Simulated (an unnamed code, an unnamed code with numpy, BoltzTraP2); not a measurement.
# CaC2: polar coupling, polarons and model mobilities

Wanted: Fröhlich constants, polaron energies and a first estimate of mobilities in CaC2. The cell was relaxed beforehand at this level; its volume lies 4.2 % under that of the starting entry.

Method: DFT PBEsol, scalar-relativistic, plane waves, PAW, in the unnamed code.

## (1) The structure

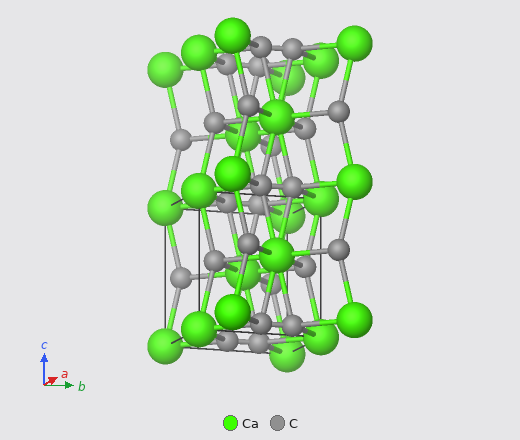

Start, viewed from a free direction; calcium green, carbon grey. 2×1×2 cells are drawn. This picture shows the conventional cell, with its axes. Some periodic images of atoms are drawn too.

## (2) Tight relaxation

The runs that follow take small differences, which need a base closer to rest than an ordinary relaxation gives.

input.yaml

```yaml
crystal:
  lattice:
    - [-1.8665502128, 2.4222259218, 2.6303878161]
    - [1.8665502128, -2.4222259218, 2.6303878161]
    - [1.8665502128, 2.4222259218, -2.6303878161]
  atoms:
    - { symbol: Ca, position: [0.0, 0.0, 0.0] }
    - { symbol: C, position: [0.3703503543, 0.5, 0.8703503543] }
    - { symbol: C, position: [0.6296496457, 0.5, 0.1296496457] }
kpoints:
  mp_grid: { grid: [10, 10, 10] }
hamiltonian:
  xc: pbesol
scf:
  occupations: { method: fixed }
output:
  forces: true
  stress: true
  eigenvalues: true
relax:
  adjacent_minimum: "off"
  f_tol: 0.001
  max_steps: 60
  cell: { stress_tol: 0.01 }
```

The run is started by

```console
dft run input.yaml --threads 2 --pin off --max-ram 5120MiB --backend cpu --events-out ev --progress --plain --runs-dir out
```

Numbers of over 12 decimals in the logs are rounded to 6 here.

Log:

```text
Engine: dft, aarch64-unknown-linux-gnu
Pseudopotentials: kind: paw
Pseudopotential: Ca, paw, valence charge 10, recommended cutoff 420 eV (normal), Ca.paw
Pseudopotential: C, paw, valence charge 4, recommended cutoff 420 eV (normal), C.paw
Functional definition: PBEsol
  exchange = pbesol_x
  correlation = pbesol_c
Crystal: 3 atoms, lattice volume = 47.570 Å³
[...]
cell:  # Å, volume = 47.5701 Å³
    - [-1.8665502128, 2.4222259218, 2.6303878161]
    - [1.8665502128, -2.4222259218, 2.6303878161]
    - [1.8665502128, 2.4222259218, -2.6303878161]
  atoms:
    - { symbol: Ca, position: [0.0, 0.0, 0.0] }
    - { symbol: C, position: [0.370350, 0.500000, 0.870350] }
    - { symbol: C, position: [0.6296496457, 0.500000, 0.129650] }
[key lines of the parts left out:]
SCF converged after 6 iterations
Free energy (F): -2286.885986 eV
Fermi energy:    4.475371 eV
P = ⅓ Tr σ = 0.0029 GPa (0.029 kbar)
```

It took 8.4 s on 2 threads of Arm Neoverse V1, shared host; peak memory 0.38 GiB; 16 s of CPU time.

Little changed from the start: no atom moved by 0.005 Å and no cell edge by 0.1 %.

Numbers from this step:

| Quantity | Value |
| --- | --- |
| free energy | -2286.8860 eV |
| pressure | 0.002924 GPa |
| energy per atom | -762.2953 eV |
| volume per atom | 15.86 Å³ |
| VBM k | 0.2, -0.3000, 0.3 |
| CBM k | 0, 0, 0 |
| gap on the ground-state mesh | 2.185 eV |
| direct gap on the ground-state mesh | 2.456 eV |

## (3) Curvature at the band edges

The curvature is taken from levels at small steps around each extremum, in 13 directions and at two step lengths.

input.yaml, the sections that differ from step 2:

```yaml
scf:
  occupations: { method: gaussian, width: 0.01 }
  n_extra_bands: 9
output:
  eigenvalues: true
  eigenstates:
    kpoints:
      - [0.0, 0.0, 0.0]
      - [-0.002376566, 0.002376566, 0.002376566]
      - [0.003084074, -0.003084074, 0.003084074]
      - [0.003349114, 0.003349114, -0.003349114]
      - [0.000500284, -0.000500284, 0.003861255]
      - [-0.003861255, 0.003861255, -0.000500284]
      - [0.000687695, 0.004048667, -0.000687695]
      - [-0.004048667, -0.000687695, 0.004048667]
      [... 204 more points cut here ...]
checkpoint:
  read: start.run
  write: ck
  compress: false
  write_wavefunctions: false
  write_every: 100000
# crystal, kpoints, hamiltonian: as in step 2
# relax: removed
```

Log:

```text
Warning: checkpoint.read: basis.xc_grid differs: saved 2, current 1 (points along each axis for each point of the dense box; where the key is left out runs that use forces, runs that use the stress, dielectric runs by a finite field, finite-displacement phonons, runs of phonons.displacement_patterns under a GGA or a meta-GGA, phonons by method: dfpt, dielectric runs by the response, runs on support functions, runs on [...]
[...]
--- Band table (eV; the first three rows and the last of 171) ---
  k-point 0: bands = [... 5 lower, 2.1716, 2.2233, 3.9556, 4.2047, 6.6605, 8.0178, 10.1558, 10.4430, ... 5 higher]
  k-point 1: bands = [... 5 lower, 1.6168, 2.7210, 3.8523, 4.0833, 6.8269, 8.3079, 10.3358, 10.3531, ... 5 higher]
  k-point 2: bands = [... 5 lower, 1.1610, 3.0458, 3.6447, 3.8662, 7.0891, 8.8470, 10.3267, 10.8218, ... 5 higher]
  k-point 170: bands = [... 5 lower, 1.0303, 2.2473, 3.3623, 3.5983, 8.8303, 9.3685, 11.2122, 11.9371, ... 5 higher]
[key lines of the parts left out:]
SCF converged after 7 iterations
Free energy (F): -2286.885993 eV
Fermi energy:    5.567948 eV
```

It took 7 s on 2 threads; peak memory 0.38 GiB.

This step gave:

```yaml
gap: 2.152 eV
least_direct_gap_at_the_extrema: 2.456 eV
```

Principal masses from central differences at 0.008 and 0.03 1/Å; none where several bands meet, where no mass tensor could be fitted or where the gap at the point is too small for a parabola. Band extrema:

| band | point | k1 | k2 | k3 | valleys in the zone | degeneracy | E - E_VBM (eV) | direct gap there (eV) | m1 (m_e) | m2 (m_e) | m3 (m_e) | DOS mass of one valley (m_e) | conductivity mass (m_e) | non-parabolicity (1/eV) |
| --- | --- | --- | --- | --- | --- | --- | --- | --- | --- | --- | --- | --- | --- | --- |
| conduction | Γ | 0 | 0 | 0 | 1 | 1 | 2.152 | 2.456 | 0.385 | 0.574 | 1.35 | 0.668 | 0.59 | - |
| conduction | T | 0 | 0 | -0.5 | 2 | 1 | 2.433 | 3.229 | 0.382 | 0.393 | 2.58 | 0.729 | 0.541 | - |
| valence | Γ-Y_0 0.57 | 0.2656 | -0.2656 | 0.2656 | 2 | 1 | 0 | 4.249 | 0.484 | 1.95 | 3.02 | 1.42 | 1.03 | - |
| valence | Γ | 0 | 0 | 0 | 1 | 1 | -0.3037 | 2.456 | 0.88 | 1.52 | 1.98 | 1.38 | 1.31 | - |

The refined gap is 2.152 eV, 33 meV under the value on the ground-state mesh, which misses an extremum.

## (4) Deformation potentials

Levels of different cells share no zero. Differences between bands need none; single edges are taken against the potential at the nuclei and a deep semicore band.

This step: DFT PBEsol, scalar-relativistic, plane waves, PAW (unnamed code with numpy post-processing).

Numbers from this step:

| Property | Result |
| --- | --- |
| conduction volume potential | 6.94 eV, from the deepest semicore band |
| valence volume potential | 3.912 eV, from the deepest semicore band |
| longitudinal constants | 110.8, 149.1, 128.1 GPa, along x, y and z of the run's Cartesian frame, ions relaxed |
| modulus for uniform scaling (Voigt) | 64 GPa |
| bulk modulus | 61.7 GPa |
| volume deformation potential of the gap | 3.028 eV, dE_gap/dlnV |
| pressure coefficient of the gap | -53 meV/GPa |

Central differences at +-0.005; hydro per unit volume strain; mean over a degenerate set; potential at the nuclei: smooth potential under a Gaussian of 0.2 Å, mean over atoms; neither reference gives absolute potentials. Deformation, by row:

| strain | band | point | kx (Å⁻¹) | ky (Å⁻¹) | kz (Å⁻¹) | dE/d(strain), from the electrostatic potential at the nuclei (eV) | the same from the deepest semicore band (eV) | lowest branch less the mean (eV) | highest branch less the mean (eV) |
| --- | --- | --- | --- | --- | --- | --- | --- | --- | --- |
| hydro | conduction | Γ | 0 | 0 | 0 | 4.463 | 6.94 | - | - |
| hydro | conduction | T | 0.842 | -0.648 | 0 | 4.2 | 6.677 | - | - |
| hydro | valence | Γ-Y_0 0.57 | 0 | -0.689 | 0 | 1.435 | 3.912 | - | - |
| xx | conduction | Γ | 0 | 0 | 0 | 5.964 | 8.131 | - | - |
| xx | conduction | T | 0.842 | -0.648 | 0 | 3.325 | 5.492 | - | - |
| xx | valence | Γ-Y_0 0.57 | 0 | -0.689 | 0 | 3.389 | 5.555 | - | - |
| yy | conduction | Γ | 0 | 0 | 0 | 1.449 | 3.944 | - | - |
| yy | conduction | T | 0.842 | -0.648 | 0 | 5.668 | 8.164 | - | - |
| yy | valence | Γ-Y_0 0.57 | 0 | -0.689 | 0 | -0.35 | 2.145 | - | - |
| zz | conduction | Γ | 0 | 0 | 0 | 5.984 | 8.753 | - | - |
| zz | conduction | T | 0.842 | -0.648 | 0 | 3.61 | 6.379 | - | - |
| zz | valence | Γ-Y_0 0.57 | 0 | -0.689 | 0 | 1.23 | 4 | - | - |

One per cent more volume, by uniform scaling, moves the gap of 2.15 eV by +30 meV.

## (5) Linear response at Γ

The response to fields and displacements at Γ gives ε∞, the Born charges and the optical modes.

This step: DFT PBEsol, scalar-relativistic, plane waves, PAW (unnamed code).

input.yaml, the sections that differ from step 3:

```yaml
scf:
  occupations: { method: fixed }
output:
  eigenvalues: true
phonons:
  method: dfpt
  dielectric: true
  rigid_motions: translations
# crystal, kpoints, hamiltonian: as in step 3
# checkpoint: removed
```

Log:

```text
[...]
Crystal: 3 atoms, lattice volume = 47.570 Å³
Basis set: ecut = 420 eV, 927 PW (Γ), exchange–correlation on 54×54×54 points (8 copies of the dense FFT grid, shifted against one another)
Bands: 13, of which v1, the nominal top of the filled ones, is band 9 counted from 1 (8 counted from 0)
Symmetry: 8 space group operations
k-points: 504 of 1000 (irreducible under 1 space group operation, time reversal used)
[...]
optical modes at Γ + LO–TO along q̂ = [1.0000, 0.0000, 0.0000]:
      ω (cm⁻¹)  modes    IR ((D/Å)²/amu)
[...]
optical modes at Γ + LO–TO along q̂ = [0.0000, 1.0000, 0.0000]:
      ω (cm⁻¹)  modes    IR ((D/Å)²/amu)
[...]
optical modes at Γ + LO–TO along q̂ = [0.0000, 0.0000, 1.0000]:
      ω (cm⁻¹)  modes    IR ((D/Å)²/amu)
[...]
263.95      1             7.5675
        315.00      1             0.0000
        429.28      1             9.2558
       1884.87      1             0.0000
[key lines of the parts left out:]
SCF converged after 9 iterations
Free energy (F): -2286.885986 eV
Fermi energy:    4.475370 eV
```

Elapsed: 3.1 min, on 2 threads; peak memory 1.3 GiB.

This step gave:

```
VBM k       : 0.3, -0.2000, 0.2
point group : mmm
```

ε∞:

```
3.58 0.00 0.00
0.00 4.67 0.00
0.00 0.00 3.88
```

ε₀ (ions relaxed, fixed cell):

```
 8.45  0.00  0.00
 0.00 10.30  0.00
 0.00  0.00  9.25
```

Born charge (rows field, columns displacement) (e), principal values of the symmetric part by kind of site:

| atom | atoms with these values | low | middle | high | mean |
| --- | --- | --- | --- | --- | --- |
| Ca1 | 1 | 2.22 | 2.34 | 2.45 | 2.34 |
| C2 | 2 | -1.23 | -1.17 | -1.11 | -1.17 |

In full for C2:

```
-1.11  0.00  0.00
 0.00 -1.17  0.00
 0.00  0.00 -1.23
```

Transverse modes. Lines of the infrared spectrum (strongest = 100):

| position (cm⁻¹) | label | IR intensity ((D/A)^2/amu), degenerate modes summed, relative |
| --- | --- | --- |
| 220 | B1g | 0.0 |
| 259 | B2u | 91 |
| 264 | B3u | 82 |
| 278 | B1u | 100 |
| 315 | B3g | 0.0 |
| 1885 | Ag | 0.0 |

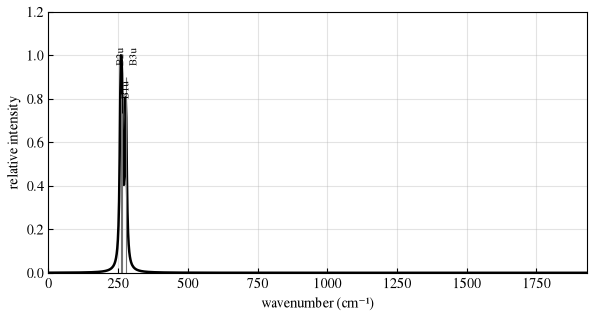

The infrared spectrum, broadened with Lorentzians of width 8 cm⁻¹; bars mark the lines.

No LO-TO term; unit eigenvectors of the mass-weighted matrix. Modes at Γ, with each element's share of the kinetic energy:

| mode | frequency (cm⁻¹) | symmetry | Ca % | C % |
| --- | --- | --- | --- | --- |
| 1 | 0.0 | - | 63 | 37 |
| 2 | 0.0 | - | 63 | 37 |
| 3 | 0.0 | - | 63 | 37 |
| 4 | 220.4 | B1g | 0 | 100 |
| 5 | 259.3 | B2u | 37 | 63 |
| 6 | 264.0 | B3u | 37 | 63 |
| 7 | 278.0 | B1u | 37 | 63 |
| 8 | 315.0 | B3g | 0 | 100 |
| 9 | 1884.9 | Ag | 0 | 100 |

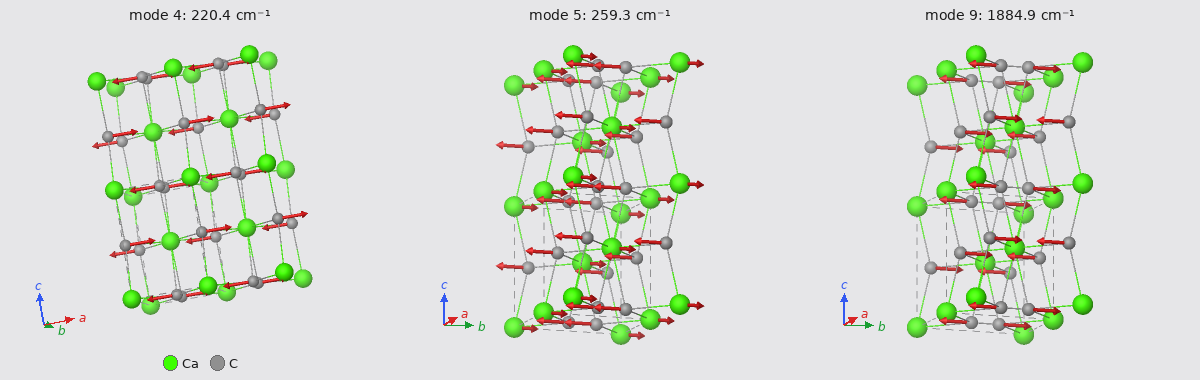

Displacement patterns of modes 4, 5 and 9 at Γ; arrows are exaggerated. 2×1×2 conventional cells are drawn. Some periodic images of atoms are drawn too.

The ions raise the dielectric constant from 4.04 to 9.33, as means over the axes. At Γ itself the modes leave out the LO-TO term; with it the longitudinal polar modes lie above their transverse partners.

## (6) Models fed with these numbers

The masses and dielectric data now enter closed formulas: Feynman's polaron for polar coupling, and, with the potentials and the stiffness, relaxation times for acoustic, polar and impurity scattering.

This step: DFT PBEsol, scalar-relativistic, plane waves, PAW (unnamed code with numpy post-processing).

Numbers from this step:

```yaml
electron_hydrogenic_level: 92.2 meV, effective-mass donor or acceptor, conductivity mass and static constant
electron_bohr_radius: 8.37 Å
froehlich_estimate_of_the_gap_shift: -232.9 meV, zero-point, weak-coupling estimate
```

Parabolic valleys; elastic rates added, polar scattering with in-scattering (Rode's ladder). Electrons at 300 K, model:

| n = N_ionised (cm^-3) | mobility (cm²/Vs) | \|S\| (uV/K) | conductivity (S/cm) | power factor (uW/cm K²) |
| --- | --- | --- | --- | --- |
| 1.00e15 | 51.9 | 985 | 0.00832 | 0.00808 |
| 1.00e16 | 51.5 | 787 | 0.0825 | 0.0511 |
| 1.00e17 | 49 | 592 | 0.784 | 0.275 |
| 1.00e18 | 40.8 | 402 | 6.54 | 1.06 |
| 1.00e19 | 29.9 | 221 | 48 | 2.34 |
| 1.00e20 | 24.6 | 85 | 394 | 2.86 |

Parabolic valleys; elastic rates added, polar scattering with in-scattering (Rode's ladder). Holes at 300 K, model:

| n = N_ionised (cm^-3) | mobility (cm²/Vs) | \|S\| (uV/K) | conductivity (S/cm) | power factor (uW/cm K²) |
| --- | --- | --- | --- | --- |
| 1.00e15 | 21.2 | 1142 | 0.0034 | 0.00444 |
| 1.00e16 | 21.1 | 944 | 0.0338 | 0.0302 |
| 1.00e17 | 20.5 | 748 | 0.328 | 0.183 |
| 1.00e18 | 18 | 555 | 2.89 | 0.89 |
| 1.00e19 | 13.7 | 368 | 22 | 2.98 |
| 1.00e20 | 11.3 | 183 | 181 | 6.04 |

Isotropic Froehlich model, one effective LO mode; binding, v, w, mass and radius near 0 K, while the mobility takes v and w at 300 K. Polarons, by row:

| carrier | Froehlich alpha | alpha hw (meV) | Feynman binding energy (meV) | v | w | model mass v²/w² (band masses) | radius (Å) | Hellwarth mobility at 300 K (cm²/Vs) |
| --- | --- | --- | --- | --- | --- | --- | --- | --- |
| electron | 1.88 | 94.9 | 97.8 | 3.18 | 2.69 | 1.4 | 19.3 | 24.4 |
| hole | 2.74 | 138 | 145 | 3.33 | 2.55 | 1.71 | 10.8 | 7.7 |

300 K, model. The mobility by carriers; values in cm²/Vs:

| carriers (cm^-3) | electron, mobility | hole, mobility |
| --- | --- | --- |
| 1.0e15 | 51.9 | 21.2 |
| 1.0e16 | 51.5 | 21.1 |
| 1.0e17 | 49 | 20.5 |
| 1.0e18 | 40.8 | 18 |
| 1.0e19 | 29.9 | 13.7 |
| 1.0e20 | 24.6 | 11.3 |

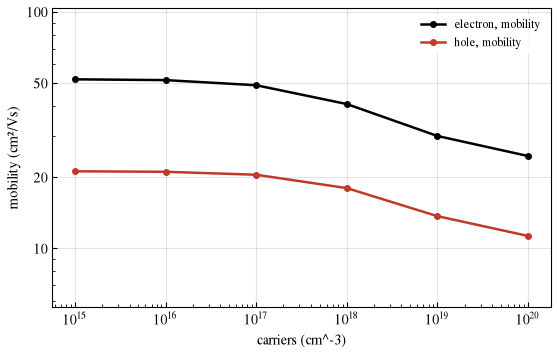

Mobility against carriers.

Models at n = N_ionised = 1e16 cm^-3; no intervalley or optical deformation scattering. Table of electron mobility by temperature; values in cm²/Vs:

| temperature (K) | Hellwarth polaron | acoustic | polar optical | impurity | total |
| --- | --- | --- | --- | --- | --- |
| 100 | 547 | 2640 | 4220 | 6840 | 1040 |
| 150 | 109 | 1440 | 559 | 11000 | 350 |
| 200 | 50.5 | 935 | 188 | 15600 | 147 |
| 300 | 24.4 | 509 | 58.8 | 25700 | 51.5 |
| 400 | 17.2 | 331 | 32.5 | 37000 | 29.3 |
| 500 | 13.9 | 237 | 23.1 | 49100 | 20.9 |
| 700 | 10.9 | 143 | 16 | 75700 | 14.2 |

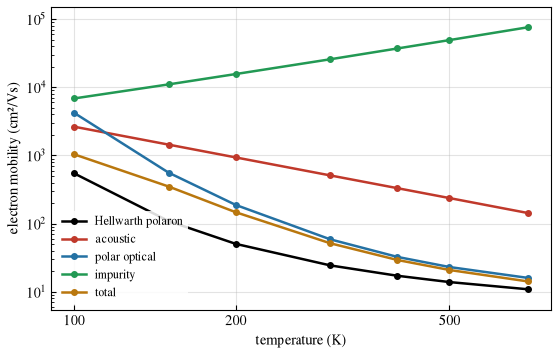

Electron mobility against temperature.

Models at n = N_ionised = 1e16 cm^-3; no intervalley or optical deformation scattering. Hole mobility against temperature; values in cm²/Vs:

| temperature (K) | Hellwarth polaron | acoustic | polar optical | impurity | total |
| --- | --- | --- | --- | --- | --- |
| 100 | 173 | 1540 | 1660 | 5050 | 568 |
| 150 | 34.1 | 839 | 220 | 8250 | 158 |
| 200 | 15.8 | 545 | 74 | 11800 | 62.4 |
| 300 | 7.7 | 297 | 23.1 | 19600 | 21.1 |
| 400 | 5.5 | 193 | 12.8 | 28400 | 11.9 |
| 500 | 4.52 | 138 | 9.08 | 37800 | 8.47 |
| 700 | 3.62 | 83.2 | 6.28 | 58600 | 5.78 |

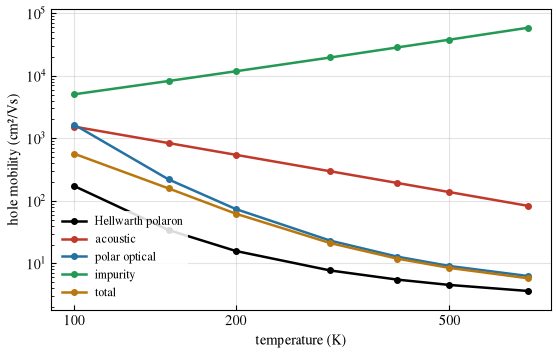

Hole mobility, plotted against temperature.

Formulas: α = (e²/4πε₀ħ)(1/ε∞ − 1/ε₀)√(m/2ħω) with the density-of-states mass of one valley; Feynman's variational v and w at temperature (Ōsaka), with Hellwarth's mobility on the conductivity mass; acoustic rate ∝ D² kT g(E)/C; Brooks–Herring impurities; elastic rates added at each energy, and the polar term solved with its in-scattering on Rode's ladder of energies E ± ħω; hydrogenic level 13.6 eV · m/ε₀² on the conductivity mass. The relaxation-time rows were computed again from the same inputs, since a first pass had left out the in-scattering and read low.

The models took:

| Item | Value |
| --- | --- |
| masses from | DFT PBEsol, scalar-relativistic, plane waves, PAW  |
| coupling from | DFT PBEsol, scalar-relativistic, plane waves, PAW  |
| ε∞ | 4.043  |
| ε static | 9.333  |
| LO energy | 50.41 meV, effective (Hellwarth-Biaggio B) |
| longitudinal modulus | 129.3 GPa |
| potential reference | deepest semicore band  |
| electron DOS mass | 0.668 m_e, one valley and band |
| electron conductivity mass | 0.59 m_e |
| electron valleys or bands | 1  |
| electron deformation potential | 6.94 eV (0.5 at least) |
| hole DOS mass | 1.42 m_e, one valley and band |
| hole conductivity mass | 1.03 m_e |
| hole valleys or bands | 2  |
| hole deformation potential | 3.91 eV (0.5 at least) |

## (7) Summary of results

| Item | Value |
| --- | --- |
| electron polaron | α = 1.88, binding 97.8 meV, Hellwarth mobility (polar modes) 24.4 cm²/Vs at 300 K |
| hole polaron | α = 2.74, binding 145 meV, Hellwarth mobility (polar modes) 7.7 cm²/Vs at 300 K |
| electron mobility, model, 300 K, 1e17 cm⁻³ | 49 cm²/Vs |
| hole mobility, model, 300 K, 1e17 cm⁻³ | 20.5 cm²/Vs |
| electron hydrogenic level | 92.2 meV, effective-mass donor or acceptor, conductivity mass and static constant |
| electron bohr radius | 8.37 Å |
| Fröhlich estimate of the gap shift | -232.9 meV, zero-point, weak-coupling estimate |

The relaxation-time mobilities include in-scattering, computed again from the inputs after a first pass without it. Both carriers couple with intermediate strength, and form large polarons of raised mass. The continuum model cannot tell whether a carrier traps itself on a few atoms, as holes do in many halides and oxides. Two models stand side by side: the polaron model dresses the carrier and counts polar modes alone, while the relaxation-time model keeps the bare mass and adds acoustic and impurity scattering, so their mobilities need not agree. Hellwarth's formula also reads low where kT is well under the phonon energy, by about 3kT/2ħω. For electrons at 300 K and 1e16 cm⁻³ the polar optical scattering limits the model's mobility. For holes at 300 K and 1e16 cm⁻³ the polar optical scattering limits the model's mobility. The masses differ strongly by direction, which one averaged mobility hides. These are closed-form models on parabolic, isotropic bands, good for trends. They leave out intervalley, optical deformation and piezoelectric scattering, so where polar coupling is weak the mobilities can be several times too high, for holes up to ten times. Semilocal functionals usually give gaps that are too small, and light masses that are too light along with them. Principal masses come from a fit over all directions and scatter against single directions by up to about 15 % where the bands are not parabolic. Below cubic symmetry pressure strains the axes unequally, so the pressure coefficient is built from the potentials along the axes and differs from −a/B.

[Launcher and loader lines and one remark on files are left out of these logs.]

[Logs are printed without paths, hosts, clocks, repeated set-up lines and the standing remarks that a program may print on its own settings, such as how far it seeks lower states.]

[Hosts, paths, dates, database ids (printed as entryN), source tags and the programs' standing remarks are cut or masked in the printed files.]
